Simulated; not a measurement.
# Cr2B (I4/mcm): the equilibrium volume, part 4 of 4

Aim: the volume at which the pressure of Cr2B (I4/mcm) vanishes.

DFT r²SCAN, scalar-relativistic, plane waves, PAW (the target; the first runs use scalar-relativistic PBE). The steps go on from the part before.

## 5. Next volume: 9.232 Å³/atom, shape and atoms relaxed

input.yaml

```yaml
crystal:
  lattice:
    - [-2.5526742961, 2.5526742961, 2.1251122526]
    - [2.5526742961, -2.5526742961, 2.1251122526]
    - [2.5526742961, 2.5526742961, -2.1251122526]
  atoms:
    - { symbol: Cr, position: [0.6660303771, 0.1660303771, 0.8320607542], spin: 0.05 }
    - { symbol: Cr, position: [0.1660303771, 0.3339696229, 0.5], spin: 0.05 }
    - { symbol: Cr, position: [0.3339696229, 0.8339696229, 0.1679392458], spin: 0.05 }
    - { symbol: Cr, position: [0.8339696229, 0.6660303771, 0.5], spin: 0.05 }
    - { symbol: B, position: [0.25, 0.25, 0.0] }
    - { symbol: B, position: [0.75, 0.75, 0.0] }
basis:
  ecutwfc: 500
  ecutrho_ratio: 4
kpoints:
  mp_grid: { grid: [8, 8, 8] }
hamiltonian:
  xc: r2scan
scf:
  occupations: { method: gaussian, width: 0.05 }
output:
  forces: true
  stress: true
  eigenvalues: true
  populations: true
magnetization:
  spin_polarized: true
relax:
  f_tol: 0.01
  max_steps: 40
  cell: { stress_tol: 0.1, fix: [volume] }
```

Launch:

```bash
$ dft run input.yaml --threads 4 --pin off --max-ram 7168MiB --backend cpu --events-out ev --progress --plain --runs-dir out
```

What it wrote, shortened:

```text
Warning: RAYON_NUM_THREADS=4 ignored (pool sized by the plan → 4); use --threads N
[...]
Pseudopotentials: kind: paw
Pseudopotential: Cr, paw, valence charge 14, recommended cutoff 500 eV (meta_gga), Cr.paw
Pseudopotential: B, paw, valence charge 3, recommended cutoff 500 eV (meta_gga), B.paw
Functional definition: r2SCAN
[...]
Crystal: 6 atoms, lattice volume = 55.390 Å³
Basis set: ecut = 500 eV, 1431 PW (Γ), exchange–correlation on 128×128×128 points (64 copies of the dense FFT grid, shifted against one another)
[...]
WARN: the starting moments were not kept: the SCF closed with an absolute magnetisation of 4.5e-5 μB, where they sum to 0.2 μB in size (4 sites). That is at most 0.1 of that sum. Measured as dr2_m measures the in/out step, that magnetisation stands 5.1e-10 eV from none, at or under the [...]
    - { symbol: Cr, position: [0.3340430631096649, 0.8340430631096649, 0.16808612621932986] }
    - { symbol: Cr, position: [0.8340430631096649, 0.665956936890335, 0.5] }
    - { symbol: B, position: [0.24999999999999997, 0.24999999999999997, -1.7697161987821334e-21] }
    - { symbol: B, position: [0.75, 0.75, -1.769716198782132e-21] }
--- Löwdin populations: 6 sites ---
  site symbol       q [e]    m [muB]
     0     Cr     13.5867     0.0000
     1     Cr     13.5867     0.0000
     2     Cr     13.5867     0.0000
     3     Cr     13.5867     0.0000
     4      B      3.6662    -0.0000
     5      B      3.6662    -0.0000
  spilling = 0.005171 (of n_electrons = 62.000000)
```

It took 65 s on 4 threads of Arm Neoverse N1, shared host; peak memory 0.71 GiB.

How the relaxation went:

```csv
step,energy from step 1 (meV/atom),largest force component (eV/Å),pressure (GPa),volume (Å³/atom)
1,0.0,0.012,0.02,9.232
2,0.0,0.005,0.01,9.232
3,0.0,0.005,0.01,9.232
```

Step 1 is the start. Step 3 repeats the geometry before it on a plane-wave basis chosen anew for the final cell, which leaves the energy as it was.

This gives: volume 9.232 Å³/atom, pressure 0.01 GPa, no gap, no moment left.

## 6. The volume search in one table

```csv
step,level,mesh,relaxed,volume (Å³/atom),pressure (GPa)
2,PBE,6×6×6,all,9.383,0.14
3,r²SCAN,8×8×8,"shape, atoms",9.383,-4.97
4,r²SCAN,8×8×8,"shape, atoms",9.073,5.72
5,r²SCAN,8×8×8,"shape, atoms",9.232,0.01
```

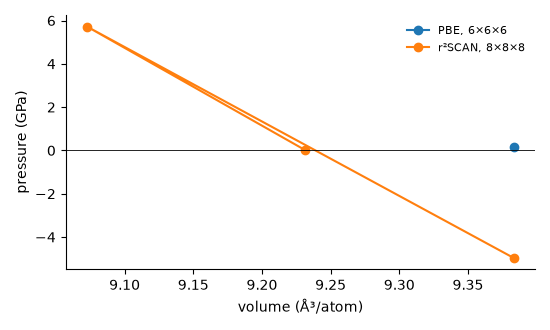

Pressure against volume, run by run.

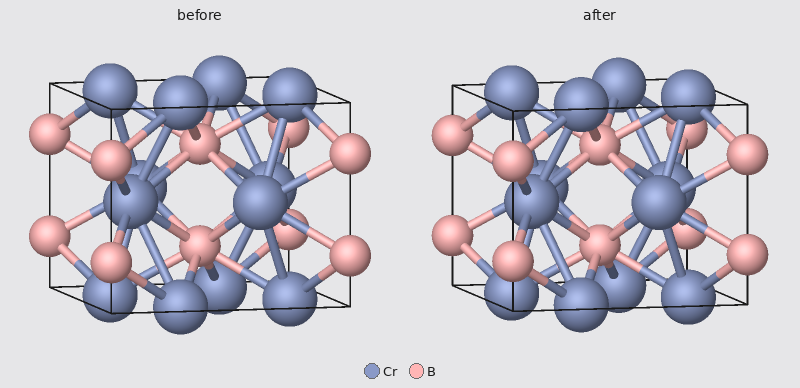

Before and after, drawn at the same scale. Drawn in the start's conventional cell.

How the cell compares, before and after:

| cell as typed | before | after | change |
| --- | --- | --- | --- |
| a (Å) | 4.268 | 4.189 | -1.9 % |
| b (Å) | 4.268 | 4.189 | -1.9 % |
| c (Å) | 4.268 | 4.189 | -1.9 % |
| α (°) | 104.91 | 104.90 | -0.01° |
| β (°) | 104.91 | 104.90 | -0.01° |
| γ (°) | 119.04 | 119.07 | +0.03° |
| volume (Å³/atom) | 9.766 | 9.232 | -5.5 % |
| shortest distance (Å) | 2.165 | 2.124 | -1.9 % |
| space group | I4/mcm | I4/mcm | same |

## 7. What came out

This closing draws on all 4 parts. Changes of volume or cell count from the first structure of part 1.

| quantity | value |
| --- | --- |
| volume | 9.232 Å³/atom |
| pressure | 0.01 GPa |
| conventional cell | a = 5.106 Å, b = 5.106 Å, c = 4.248 Å, α = 90.00°, β = 90.00°, γ = 90.00° |
| gap on the mesh | none (metal) |

**Reading.** From the first run shown, the volume went from 9.77 to 9.23 Å³/atom (-5.5 %) in 4 runs, where the pressure is zero within 0.01 GPa. A run loses the moments it was seeded with; other starts can end magnetic.
